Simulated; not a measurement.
# Formation energy of S_P in GaP

S on a P site (S_P) in GaP (F4̄3m), in a supercell of 54 atoms. The energies are r²SCAN results of an electronic-structure code. Formation energies are given with chemical potentials of the pure elements. For P that is the P-rich limit. Other conditions shift all charge states alike, by an amount that depends on the compounds of S too. The solid line is the lowest formation energy, dotted lines continue each charge state, and the slope is the charge.

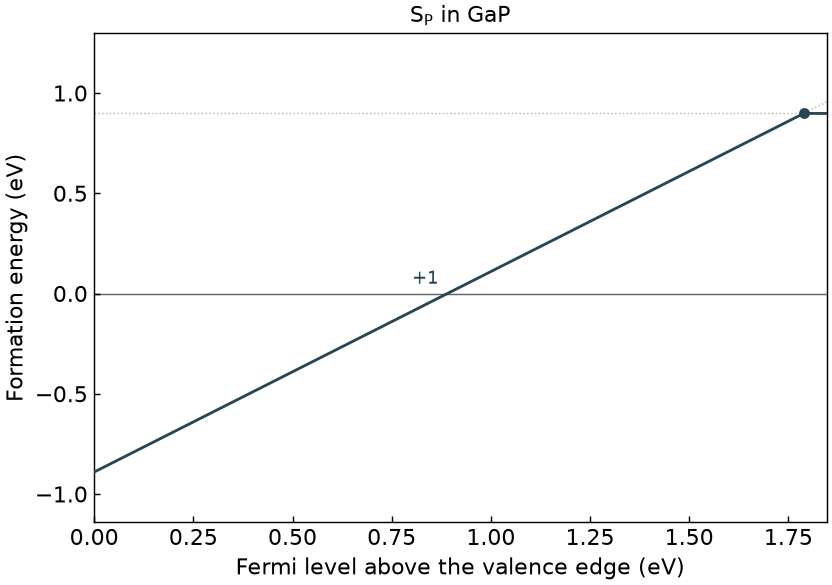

As the Fermi level rises through the gap, the lowest state goes +1 → 0. The transition level is ε(+1/0) = 1.79 eV, counted from the valence edge. ε(+1/0) lies so close to a band edge that a cell of 54 atoms can't tell it from a shallow level. The formation energy is negative below about 0.9 eV; the crystal would take up the defect until the Fermi level leaves that range.

Charge states from +1 to −1 were run. In charge state −1 carriers would sit in a band of the host, so it is left out. Charged states carry corrections for the periodic images and the potential's zero, of up to 0.15 eV. The gap is 1.85 eV in r²SCAN, as a rule still less than the measured one. S is taken from the pure element. If one of its compounds is more stable under these conditions, the defect costs more, by the same amount in every charge state.

Unless a measurement is named, the values are calculated.

Measured cost of this study's runs, whether or not they are used above, all on 8 threads of Intel Xeon Platinum 8175M at 2.50GHz (Skylake/Cascade Lake), shared host:

| run | level | formula | atoms | charge | k-mesh | cutoff | runs | wall time |
| --- | --- | --- | --- | --- | --- | --- | --- | --- |
| relaxation of atoms | r2SCAN | Ga27P26S | 54 | -1 | 2×2×2 | 500 eV | 1 | 5.3 min |
| relaxation of atoms | r2SCAN, spin-polarised | Ga27P26S | 54 | 0 | 2×2×2 | 500 eV | 1 | 17 min |
| relaxation of atoms | r2SCAN | Ga27P26S | 54 | +1 | 2×2×2 | 500 eV | 1 | 4.6 min |
| relaxation of atoms | r2SCAN, spin-polarised | Ga27P26S | 54 | -1 | 2×2×2 | 500 eV | 1 | 13 min |
| relaxation of atoms | r2SCAN | GaP | 2 | 0 | 6×6×6 | 500 eV | 1 | 2.4 s |
| SCF, from a saved state | r2SCAN | Ga27P26S | 54 | -1 | 2×2×2 | 500 eV | 1 | 53 s |
| SCF, from a saved state | r2SCAN, spin-polarised | Ga27P26S | 54 | 0 | 2×2×2 | 500 eV | 3 | 3.4 to 4 min each |
| SCF and fields at the nuclei, from a saved state | r2SCAN, spin-polarised | Ga27P26S | 54 | 0 | 2×2×2 | 500 eV | 1 | 1.7 min |
| SCF, from a saved state | r2SCAN | Ga27P26S | 54 | +1 | 2×2×2 | 500 eV | 1 | 49 s |
| SCF and fields at the nuclei, from a saved state | r2SCAN, spin-polarised | Ga27P26S | 54 | -1 | 2×2×2 | 500 eV | 1 | 99 s |
| SCF and bands | r2SCAN | GaP | 2 | 0 | 6×6×6 | 500 eV | 1 | 3.5 s |
| place-levels (post-processing) | r2SCAN | Ga27P26S | 54 | 0 | – | – | 1 | 0.67 s |

Each time is that of one step. Some steps read the files of earlier runs, which need not all be listed here.
